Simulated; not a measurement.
# CO on CuPd (Skaergaardite) (100), part 3 of 4

This session takes CuPd (Skaergaardite) and sets out to cut and relax a (100) slab, then compare the adsorption sites of CO.

DFT PBE+D3(BJ), scalar-relativistic, plane waves, PAW. The steps go on from the part before.

### 5 CO at the bridge (Cu-Cu) site

input.yaml

```yaml
crystal:
  lattice:
    - [5.9361405659, 0.0, 0.0]
    - [0.0, 5.9361405659, 0.0]
    - [0.0, 0.0, 27.5701757074]
  atoms:
    - { symbol: Pd, position: [0.25, 0.25, 0.308304165] }
    - { symbol: Pd, position: [0.25, 0.75, 0.308304165] }
    - { symbol: Pd, position: [0.75, 0.25, 0.308304165] }
    - { symbol: Pd, position: [0.75, 0.75, 0.308304165] }
    - { symbol: Cu, position: [0.0, 0.0, 0.3621317197] }
    - { symbol: Cu, position: [0.0, 0.5, 0.3621317197] }
    - { symbol: Cu, position: [0.5, 0.0, 0.3621317197] }
    - { symbol: Cu, position: [0.5, 0.5, 0.3621317197] }
    - { symbol: Pd, position: [0.25, 0.25, 0.4159592744] }
    - { symbol: Pd, position: [0.25, 0.75, 0.4159592744] }
    - { symbol: Pd, position: [0.75, 0.25, 0.4159592744] }
    - { symbol: Pd, position: [0.75, 0.75, 0.4159592744] }
    - { symbol: Cu, position: [0.0, 0.0, 0.4703039458] }
    - { symbol: Cu, position: [0.0, 0.5, 0.4703039458] }
    - { symbol: Cu, position: [0.5, 0.0, 0.4703039458] }
    - { symbol: Cu, position: [0.5, 0.5, 0.4703039458] }
    - { symbol: Pd, position: [0.25, 0.25, 0.5246629072] }
    - { symbol: Pd, position: [0.25, 0.75, 0.5246629072] }
    - { symbol: Pd, position: [0.75, 0.25, 0.5246629072] }
    - { symbol: Pd, position: [0.75, 0.75, 0.5246629072] }
    - { symbol: Cu, position: [0.0, 0.0, 0.5775842507] }
    - { symbol: Cu, position: [0.0, 0.5, 0.5775842507] }
    - { symbol: Cu, position: [0.5, 0.0, 0.5775842507] }
    - { symbol: Cu, position: [0.5, 0.5, 0.5775842507] }
    - { symbol: C, position: [0.0, 0.25, 0.6334417112] }
    - { symbol: O, position: [0.0, 0.25, 0.6751534511] }
basis:
  ecutwfc: 420
kpoints:
  mp_grid: { grid: [5, 5, 1] }
hamiltonian:
  xc: pbe
  dispersion: d3bj
scf:
  occupations: { method: gaussian, width: 0.1 }
output:
  forces: true
  eigenvalues: true
  write_density: true
  write_potential: true
  elf: true
  volumetric_format: npy
relax:
  adjacent_minimum: "off"
  f_tol: 0.03
  max_steps: 70
  constraints: [{ sites: [0, 1, 2, 3, 4, 5, 6, 7, 8, 9, 10, 11] }]
efield:
  axis: 3
  dipole_correction: true
```

On the command line:

```console
$ dft run input.yaml --threads 8 --pin off --max-ram 22528MiB --backend cpu --events-out ev --progress --plain --runs-dir out
```

The program printed:

```text
Warning: RAYON_NUM_THREADS=8 ignored (pool sized by the plan → 8); use --threads N
Engine: dft, x86_64-unknown-linux-gnu
Pseudopotentials: kind: paw
Pseudopotential: Pd, paw, valence charge 18, recommended cutoff 420 eV (normal), Pd.paw
Pseudopotential: Cu, paw, valence charge 19, recommended cutoff 420 eV (normal), Cu.paw
Pseudopotential: C, paw, valence charge 4, recommended cutoff 420 eV (normal), C.paw
Pseudopotential: O, paw, valence charge 6, recommended cutoff 420 eV (normal), O.paw
Functional definition: PBE
  parameter kappa = 0.804
  parameter beta = 0.06672455060314922
  exchange = pbe_x(kappa = kappa, mu = beta*pi^2/3)
  correlation = pbe_c(beta = beta)
Crystal: 26 atoms, lattice volume = 971.511 Å³
Basis set: ecut = 420 eV, 18845 PW (Γ), exchange–correlation on 80×80×384 points (8 copies of the dense FFT grid, shifted against one another)
Bands: 273, of which v1, the nominal top of the filled ones, is band 227 counted from 1 (226 counted from 0)
Symmetry: 4 space group operations
Space group: Pmm2 (ITA 25), of the structure as read, at distance tolerance 9.9e-5 Å
k-points: 9 of 25
Non-local potential: Pd, projectors of the file, l = 0: 2, l = 1: 2, l = 2: 2, l = 3: 1
Non-local potential: Cu, projectors of the file, l = 0: 3, l = 1: 2, l = 2: 3, l = 3: 1
Non-local potential: C, projectors of the file, l = 0: 2, l = 1: 2, l = 2: 1
Non-local potential: O, projectors of the file, l = 0: 2, l = 1: 2, l = 2: 1
PAW form: soft (Blöchl's): semilocal exchange-correlation on the pseudo side does not see the compensation charge
PAW one-centre angular grid: Pd, 590 points (default); XC on 64 Gauss nodes
PAW one-centre angular grid: Cu, 590 points (default); XC on 64 Gauss nodes
PAW one-centre angular grid: C, 110 points (default); XC on 64 Gauss nodes
PAW one-centre angular grid: O, 110 points (default); XC on 64 Gauss nodes
Initial density: superposition of atomic densities (neutral atoms: chi_scale 0, normalization atom), corrected by the library's trained network
Initial wavefunctions: pseudopotential atomic-orbital guess
Functional: x = pbe(κ = 0.804, μ = 0.2195149727645171), c = pbe(β = 0.06672455060314922)
SCF iter   1: F=—  HF=-164000.553147 eV  |F-HF|=—  |Δ(HF+E_count)|=         —  Δρ=5.68e-3  dr2=4.34e-1  ethr=1.77e-3  p=-0.086 e·Å  D=-1.60e-2 V/Å  ΔV_dip=0.44 eV  dr2_dipole=2.60e-2  V_vac-E_F(+/−)=5.23/4.79 eV  ⟨swp⟩=7.1  Hψ=10325  notcnv=0  defer=175
efield: sawtooth ramp at fractional position 0.9417 (placed from the atoms, in the widest stretch of the axis that holds none; the zero of the levels goes with the place), width 0.1000; the density the first Hamiltonian is built on has a dipole p = -0.086 e·Å; the dipole correction subtracts the counter field D = -1.60e-2 V/Å, which shifts the + side's vacuum level by +0.44 eV against the − side's; the planar-averaged density in the ramp window peaks in size at 3.6e-5 e/Å³
preconditioner: auto → LDOS  [metal: Δε(μ)=0.047 eV  Ē_g=7.667 eV  σ=0.100 eV  W_gap=0.25  n_scr=224 (ndim 8)  ℏωp=19.3 eV  f_vac=0.608  D(μ)=18.89/eV (n_scr^D=104)  β→1.0]
SCF iter   2: F=—  HF=-164000.657711 eV  |F-HF|=—  |Δ(HF+E_count)|=   1.05e-1  Δρ=9.63e-3  dr2=8.25e-1  ethr=9.55e-5  p=0.044 e·Å  D=8.18e-3 V/Å  ΔV_dip=-0.23 eV  dr2_dipole=6.81e-2  V_vac-E_F(+/−)=4.56/4.78 eV  ⟨swp⟩=2.3  Hψ=4741  notcnv=0  defer=336
SCF iter   3: F=—  HF=-164000.544303 eV  |F-HF|=—  |Δ(HF+E_count)|=   1.13e-1  Δρ=5.52e-3  dr2=1.86e-1  ethr=9.55e-5  p=-0.029 e·Å  D=-5.35e-3 V/Å  ΔV_dip=0.15 eV  dr2_dipole=1.97e-3  V_vac-E_F(+/−)=4.89/4.75 eV  ⟨swp⟩=2.0  Hψ=4855  notcnv=0  defer=283
SCF iter   4: F=—  HF=-164000.507265 eV  |F-HF|=—  |Δ(HF+E_count)|=   3.70e-2  Δρ=1.00e-3  dr2=8.40e-3  ethr=4.10e-5  p=-0.018 e·Å  D=-3.28e-3 V/Å  ΔV_dip=0.09 eV  dr2_dipole=4.61e-4  V_vac-E_F(+/−)=4.83/4.74 eV  ⟨swp⟩=2.0  Hψ=3688  notcnv=0  defer=283
SCF iter   5: F=—  HF=-164000.504643 eV  |F-HF|=—  |Δ(HF+E_count)|=   2.62e-3  Δρ=3.89e-4  dr2=1.24e-3  ethr=1.85e-6  p=-0.015 e·Å  D=-2.74e-3 V/Å  ΔV_dip=0.08 eV  dr2_dipole=2.10e-6  V_vac-E_F(+/−)=4.82/4.74 eV  ⟨swp⟩=3.6  Hψ=4767  notcnv=0  defer=283
SCF iter   6: F=—  HF=-164000.504671 eV  |F-HF|=—  |Δ(HF+E_count)|=   2.75e-5  Δρ=1.29e-4  dr2=1.54e-4  ethr=2.73e-7  p=-0.012 e·Å  D=-2.30e-3 V/Å  ΔV_dip=0.06 eV  dr2_dipole=1.58e-6  V_vac-E_F(+/−)=4.81/4.74 eV  ⟨swp⟩=2.0  Hψ=3030  notcnv=0  defer=283
SCF iter   7: F=—  HF=-164000.504781 eV  |F-HF|=—  |Δ(HF+E_count)|=   1.10e-4  Δρ=6.72e-5  dr2=4.96e-5  ethr=3.40e-8  p=-0.012 e·Å  D=-2.26e-3 V/Å  ΔV_dip=0.06 eV  dr2_dipole=2.64e-8  V_vac-E_F(+/−)=4.80/4.74 eV  ⟨swp⟩=2.0  Hψ=3370  notcnv=0  defer=281
SCF iter   8: F=-164000.504805 eV  HF=-164000.504805 eV  |F-HF|=1.72e-7  |Δ(HF+E_count)|=   2.47e-5  Δρ=3.98e-5  dr2=1.62e-5  ethr=4.96e-9  p=-0.012 e·Å  D=-2.28e-3 V/Å  ΔV_dip=0.06 eV  dr2_dipole=6.80e-8  V_vac-E_F(+/−)=4.81/4.74 eV  ⟨swp⟩=28.7  Hψ=28775  notcnv=0
SCF 1 converged in 8 iterations: F = -164000.504805 eV  dr2 = 1.62e-5
relax step   1: F+E_penalty+E_count = -164000.50480510 eV  Δ(F+E_penalty+E_count) = +0.000e0 eV  max|allowed force component| = 1.674e0 eV/Å  Δτ_max = 0.0000 Å  (8 SCF iters, dr2 threshold 2.25e-5 eV, accepted)
[... from here on, the SCF cycles and remarks between the steps are left out ...]
relax step   2: F+E_penalty+E_count = -164000.59886083 eV  Δ(F+E_penalty+E_count) = -9.406e-2 eV  max|allowed force component| = 1.189e0 eV/Å  Δτ_max = 0.0338 Å  (6 SCF iters, dr2 threshold 1.00e-4 eV, accepted)
relax step   3: F+E_penalty+E_count = -164000.59489771 eV  Δ(F+E_penalty+E_count) = +3.963e-3 eV  max|allowed force component| = 8.976e-1 eV/Å  Δτ_max = 0.1949 Å  (8 SCF iters, dr2 threshold 8.83e-5 eV, rejected (line search))
relax step   4: F+E_penalty+E_count = -164000.70741902 eV  Δ(F+E_penalty+E_count) = -1.086e-1 eV  max|allowed force component| = 1.769e-1 eV/Å  Δτ_max = 0.0818 Å  (11 SCF iters, accepted)
relax step   5: F+E_penalty+E_count = -164000.71071876 eV  Δ(F+E_penalty+E_count) = -3.300e-3 eV  max|allowed force component| = 1.485e-1 eV/Å  Δτ_max = 0.0218 Å  (7 SCF iters, dr2 threshold 1.96e-6 eV, accepted)
relax step   6: F+E_penalty+E_count = -164000.71164682 eV  Δ(F+E_penalty+E_count) = -9.281e-4 eV  max|allowed force component| = 2.462e-2 eV/Å  Δτ_max = 0.0125 Å  (6 SCF iters, dr2 threshold 1.38e-6 eV, accepted)
relax step   7: F+E_penalty+E_count = -164000.71164727 eV  Δ(F+E_penalty+E_count) = -4.525e-7 eV  max|allowed force component| = 2.467e-2 eV/Å  Δτ_max = 0.0000 Å  (4 SCF iters, accepted)
relax step   8: F+E_penalty+E_count = -164000.71269050 eV  Δ(F+E_penalty+E_count) = -1.043e-3 eV  max|allowed force component| = 4.765e-2 eV/Å  Δτ_max = 0.0332 Å  (9 SCF iters, accepted)
relax step   9: F+E_penalty+E_count = -164000.71270077 eV  Δ(F+E_penalty+E_count) = -1.028e-5 eV  max|allowed force component| = 1.260e-2 eV/Å  Δτ_max = 0.0025 Å  (5 SCF iters, dr2 threshold 2.27e-6 eV, accepted)
relax step  10: F+E_penalty+E_count = -164000.71270121 eV  Δ(F+E_penalty+E_count) = -4.383e-7 eV  max|allowed force component| = 1.260e-2 eV/Å  Δτ_max = 0.0000 Å  (3 SCF iters, accepted)
WARN: The output density's exchange-correlation potential varies sharply where the density is thin. Do not read a vacuum level from v_tot or v_xc, or from such a field of the output density. On a cell that repeats whose density bears no net charge and no dipole along the vacuum's axis use v_es (v_loc + v_h of the components); under efield.dipole_correction with no amplitude use v_es + v_field, which holds any external_charges[].barrier, or the levels of the report's work_function block, which leave it out; under a non-zero efield.amplitude the vacuum is tilted and has no level; on a cell that repeats and bears such a dipole with no correction it is tilted too, and efield.dipole_correction with no amplitude gives each side of its ramp a level where efield: is served; in a cell that repeats whose density bears a net charge (total_charge, or a fill off its count) it is curved and has none; of a slab under crystal.periodic whose density bears no net charge use v_es, which has a level on each side, short of where the two are joined; of another it falls or rises all the way out and has none; of a slab beside external_charges read slab_vacuum_level instead, which it has where they leave it neutral. The grid or the basis barely resolves most such structure, and the values can differ between equally converged runs; as a rule a tighter scf.convergence.dr2_threshold does not remove it. Where the density itself ripples (under the LDA too) a higher basis.ecutwfc lessens it. The files hold the spikes' plane waves up to the density's cutoff. Files: v_tot_of_output_density and the like, and their columns of v_z.tsv (output.write_potential); v_xc_of_output_density and the like, and their columns of v_comp_z.tsv (output.write_potential_components). Measured: with its Gaussian average of σ = 0.25 Å subtracted twice, the exchange-correlation potential is over 0.1 eV at 38 of the grid points where the equally averaged density (valence and model cores) is under 1e-3 e/Å³, and 0.152 eV at the most among them, at an averaged density of 9.3e-9 e/Å³. The input density's (outcome.potential() and, of a run that writes arrays, v_tot and v_xc) is over 0.1 eV, so measured, at 44 points of its own thin density, 0.130 eV at the most. See output.write_potential in the manual, Limitations
SCF converged after 3 iterations
Free energy (F): -164000.712701 eV
Harris-Foulkes:  -164000.712701 eV  (|F-HF|=8.34e-8)
Internal energy: -164000.614346 eV  (E = F + TS)
E sigma→0 (E₀):  -164000.663524 eV
Entropy (-TS):   -0.098355 eV (-3.783 meV/atom)
Fermi energy:    2.930500 eV
Dipole field:    D = -0.008482 V/Å  (p = -0.045541 e·Å, saw-weighted, corrected)
Work function:   Φ+ = 4.9731 eV   Φ− = 4.7392 eV
Levels:          The Fermi level and band energies are counted from a zero that moves with the ramp; work functions are not
--- Per-component energies (eV) ---
  E_band       = -12554.972821
  E_kinetic    = 10031.095462
  E_local      = -1146735.015465  (includes V_loc(G=0)·N_el)
  E_nonlocal   = 7402.486227
  E_hartree    = 565146.465093
  E_xc         = -3206.676122
  E_vxc        = -4060.387272  (∫ρ·V_xc dr)
  E_paw        = -65250.593098  (= ΣΔE_a)
  E_vpaw       = -9481.471469  (= ΣTr[D̂ρ^β])
  E_aug_tail   = 0.007958  (compensation charges beyond the density's cutoff)
  E_efield     = 0.000193  (sawtooth field / dipole correction)
  E_vefield    = -4.554296  (∫n·V_field dr)
  E_ewald      = 468623.123399
  E_disp       = -11.507993  (pairwise vdW)
  E_smearing   = -0.098355  (= −TS)
  E_closure    = -0.000000  (closes the sum)
  Σ components = -164000.712701   (vs F -164000.712701, Δ=0.00e0)
--- Forces (eV/Å), atoms counted from 1 ---
  atom   1  Pd     0.02809651     0.00000000    -0.01877028
  atom   2  Pd    -0.00496919     0.00000000    -0.00644716
  atom   3  Pd    -0.02809651     0.00000000    -0.01877028
  atom   4  Pd     0.00496919     0.00000000    -0.00644716
  atom   5  Cu     0.00000000     0.00414605    -0.00414269
  atom   6  Cu     0.00000000    -0.00414605    -0.00414269
  atom   7  Cu     0.00000000     0.00899468    -0.01939846
  atom   8  Cu     0.00000000    -0.00899468    -0.01939846
  atom   9  Pd     0.06658614     0.00000000     0.14846965
  atom  10  Pd    -0.03735255     0.00000000    -0.08710409
  atom  11  Pd    -0.06658614     0.00000000     0.14846965
  atom  12  Pd     0.03735255     0.00000000    -0.08710409
  atom  13  Cu     0.00000000     0.00773361    -0.00627635
  atom  14  Cu     0.00000000    -0.00773361    -0.00627635
  atom  15  Cu     0.00000000    -0.00018128    -0.01259860
  atom  16  Cu     0.00000000     0.00018128    -0.01259860
  atom  17  Pd     0.00046211     0.00000000    -0.00106205
  atom  18  Pd     0.00577040     0.00000000     0.00437426
  atom  19  Pd    -0.00046211     0.00000000    -0.00106205
  atom  20  Pd    -0.00577040     0.00000000     0.00437426
  atom  21  Cu     0.00000000    -0.00232576     0.00363507
  atom  22  Cu     0.00000000     0.00232576     0.00363507
  atom  23  Cu     0.00000000     0.00048454    -0.00276704
  atom  24  Cu     0.00000000    -0.00048454    -0.00276704
  atom  25  C      0.00000000     0.00000000     0.00319710
  atom  26  O      0.00000000     0.00000000     0.00099198
  max |Σ_I F_I| component: 1.36e-5 eV/Å
--- Band table (eV; the first three rows and the last of 9) ---
  k-point 0: bands = ["-109.4156", "-109.4147", "-108.8226", "-108.8221", "-108.7903", "-108.7897", "-108.7618", "-108.7613", "-108.7574", "-108.7569", "-108.3897", "-108.3892", "-80.9484", "-80.9410", "-80.9062", "-80.8994", "-80.8820", "-80.8755", "-80.8201", "-80.8137", "-80.2923", "-80.2858", "-80.2858", "-80.2794", "-67.0338", "-67.0269", "-66.6815", "-66.6803", "-66.6716", "-66.6626", "-66.2110", "-66.2082", "-66.2069", "-66.2062", "-66.1965", "-66.1934", "-66.1895", "-66.1867", "-66.1727", "-66.1719", "-66.1542", "-66.1520", "-66.1513", "-66.1492", "-66.1468", "-66.1457", "-66.1414", "-66.1391", "-66.1385", "-66.1362", "-66.1325", "-66.1298", "-66.1291", "-66.1272", "-65.8101", "-65.8094", "-65.7920", "-65.7835", "-65.7581", "-65.7559", "-46.7365", "-46.7248", "-46.7142", "-46.7073", "-46.6845", "-46.6791", "-46.6770", "-46.6586", "-46.6559", "-46.6557", "-46.6458", "-46.6293", "-46.6227", "-46.6224", "-46.6153", "-46.6141", "-46.6070", "-46.5961", "-46.5807", "-46.5569", "-46.5522", "-46.5423", "-46.5344", "-46.5066", "-46.1391", "-46.1374", "-46.1280", "-46.1261", "-46.0431", "-46.0410", "-46.0334", "-46.0315", "-45.9715", "-45.9624", "-45.9613", "-45.9529", "-20.8789", "-7.0554", "-4.6325", "-4.2266", "-4.1686", "-3.8300", "-3.1233", "-2.1225", "-2.0951", "-2.0944", "-1.7075", "-1.5337", "-1.5218", "-1.4772", "-1.4484", "-1.4471", "-1.4441", "-1.4386", "-1.4310", "-1.3995", "-1.1231", "-1.0135", "-0.9245", "-0.8885", "-0.8415", "-0.6976", "-0.6655", "-0.6596", "-0.6170", "-0.5964", "-0.5724", "-0.4781", "-0.4273", "-0.4057", "-0.3965", "-0.3508", "-0.2762", "-0.2708", "-0.2452", "-0.1050", "-0.0443", "-0.0378", "-0.0368", "-0.0248", "0.0711", "0.0981", "0.2450", "0.3187", "0.3337", "0.3525", "0.3699", "0.3742", "0.4156", "0.5112", "0.5147", "0.5305", "0.5963", "0.6098", "0.6484", "0.7642", "0.7832", "0.7936", "0.7977", "0.8134", "0.8522", "0.8936", "0.9387", "0.9598", "0.9942", "1.0186", "1.0494", "1.0547", "1.1031", "1.1710", "1.2030", "1.2375", "1.2385", "1.2623", "1.3344", "1.3373", "1.3538", "1.4701", "1.5269", "1.5479", "1.5844", "1.6155", "1.6329", "1.6492", "1.6705", "1.6899", "1.7128", "1.7292", "1.7437", "1.7534", "1.7716", "1.8029", "1.8187", "1.8234", "1.8789", "1.9831", "2.0178", "2.0619", "2.1081", "2.1097", "2.1120", "2.1847", "2.2447", "2.2484", "2.2853", "2.3349", "2.3362", "2.3719", "2.4522", "2.4921", "2.5183", "2.5304", "2.6107", "2.6274", "2.6333", "2.6729", "2.6818", "2.6835", "2.7126", "2.7391", "2.8353", "2.8412", "2.8607", "2.9285", "2.9286", "3.0787", "3.0980", "3.1514", "3.1852", "3.6108", "3.9899", "4.0591", "4.0956", "4.2244", "4.2545", "4.3151", "4.3519", "4.3663", "4.7526", "4.7754", "5.2902", "6.1712", "6.5244", "6.8272", "6.8432", "7.4263", "7.4965", "7.5022", "7.5578", "7.9359", "8.2482", "8.5574", "9.2451", "9.3509", "9.5047", "9.5599", "9.7214", "9.8672", "10.0342", "10.0692", "10.4039", "10.5322", "10.5536", "10.7072", "10.9152", "11.0360", "11.2571", "11.2832", "11.3064", "11.4396", "11.4540", "11.4801", "11.6224"]
[... 3 lines left out ...]
--- Relaxed structure (10 steps of the walk, 9 accepted, 0 SCFs on fresh bases) ---
  F+E_penalty+E_count = -164000.71270121 eV   max|allowed force component| = 1.260e-2 eV/Å
  atoms:
    - { symbol: Pd, position: [0.25, 0.25, 0.308304165] }
    - { symbol: Pd, position: [0.25, 0.75, 0.308304165] }
    - { symbol: Pd, position: [0.75, 0.25, 0.308304165] }
    - { symbol: Pd, position: [0.75, 0.75, 0.308304165] }
    - { symbol: Cu, position: [0.0, 0.0, 0.36213171969999997] }
    - { symbol: Cu, position: [0.0, 0.5, 0.36213171969999997] }
    - { symbol: Cu, position: [0.5, 0.0, 0.36213171969999997] }
    - { symbol: Cu, position: [0.5, 0.5, 0.36213171969999997] }
    - { symbol: Pd, position: [0.25, 0.25, 0.41595927439999997] }
    - { symbol: Pd, position: [0.25, 0.75, 0.41595927439999997] }
    - { symbol: Pd, position: [0.75, 0.25, 0.41595927439999997] }
    - { symbol: Pd, position: [0.75, 0.75, 0.41595927439999997] }
    - { symbol: Cu, position: [0.0, -0.004251615754269214, 0.4701367609321382] }
    - { symbol: Cu, position: [0.0, 0.5042516157542691, 0.4701367609321382] }
    - { symbol: Cu, position: [0.5, -0.012850780509674867, 0.47092746567993854] }
    - { symbol: Cu, position: [0.5, 0.5128507805096748, 0.47092746567993854] }
    - { symbol: Pd, position: [0.25480624184158523, 0.25, 0.5215461129261902] }
    - { symbol: Pd, position: [0.24076669125998687, 0.75, 0.5280780233485834] }
    - { symbol: Pd, position: [0.7451937581584147, 0.25, 0.5215461129261902] }
    - { symbol: Pd, position: [0.759233308740013, 0.75, 0.5280780233485834] }
    - { symbol: Cu, position: [-3.244414317697746e-35, 0.019142425820111646, 0.5804830793747905] }
    - { symbol: Cu, position: [-6.184664793111328e-35, 0.4808575741798884, 0.5804830793747905] }
    - { symbol: Cu, position: [0.5, 0.008917526953605122, 0.577197746479381] }
    - { symbol: Cu, position: [0.5, 0.4910824730463948, 0.577197746479381] }
    - { symbol: C, position: [0.0, 0.25, 0.630747022542973] }
    - { symbol: O, position: [0.0, 0.25, 0.673025342188957] }
```

Run time: 7.9 min. Hardware: 8 threads of Intel Xeon Platinum 8375C at 2.90GHz (Ice Lake), shared host; peak memory 8.9 GiB.

The steps of the relaxation:

```csv
step,energy from step 1 (eV/cell),largest force component (eV/Å)
1,0.0000,1.6742
2,-0.0941,1.1886
3,-0.0901,0.8976
4,-0.2026,0.1769
5,-0.2059,0.1485
6,-0.2068,0.0246
7,-0.2068,0.0247
8,-0.2079,0.0476
9,-0.2079,0.0126
10,-0.2079,0.0126
```

Step 1 is the start. Step 3 was tried and not accepted.

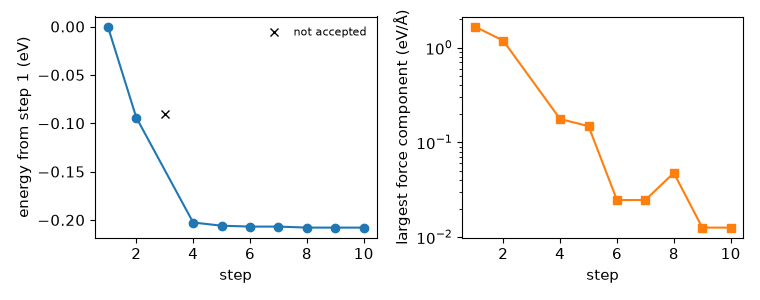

Energy and largest force along the relaxation.

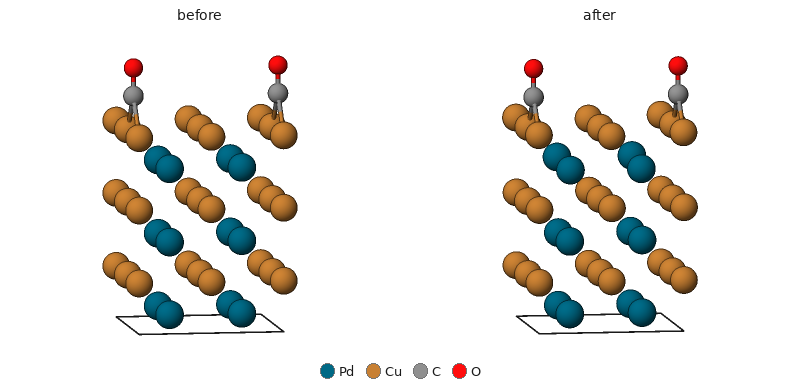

The structure before (left) and after (right) the relaxation, drawn at the same scale.

From the log: work function 4.97 eV (top face), 4.74 eV (bottom face); dipole along +c -0.046 e·Å per cell.

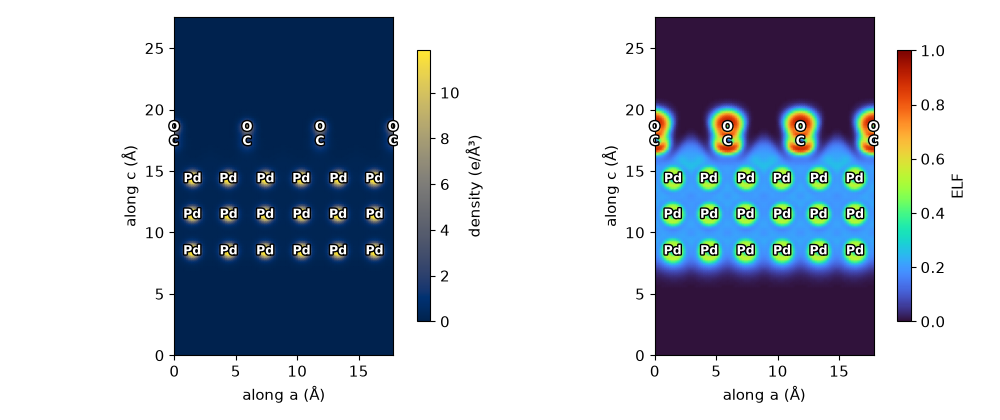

Density (left) and ELF (right) in a lattice plane of the grid's cell (edges 5.94 and 27.57 Å, at 0.250 of the third edge), which holds Pd and C and O. Only atoms in the plane are labelled; the density scale stops at 11.84 e/Å³. Both are smooth fields of the valence electrons: close to the nuclei they are not physical.

The highest ELF values outside the cores: 0.90 beside O, off the lines to its neighbours, 0.6 Å from O; 0.89 beside C, off the lines to its neighbours, 0.6 Å from C; 0.88 on the C–Cu line, 0.6 Å from C.

(Continued in part 4 of 4.)
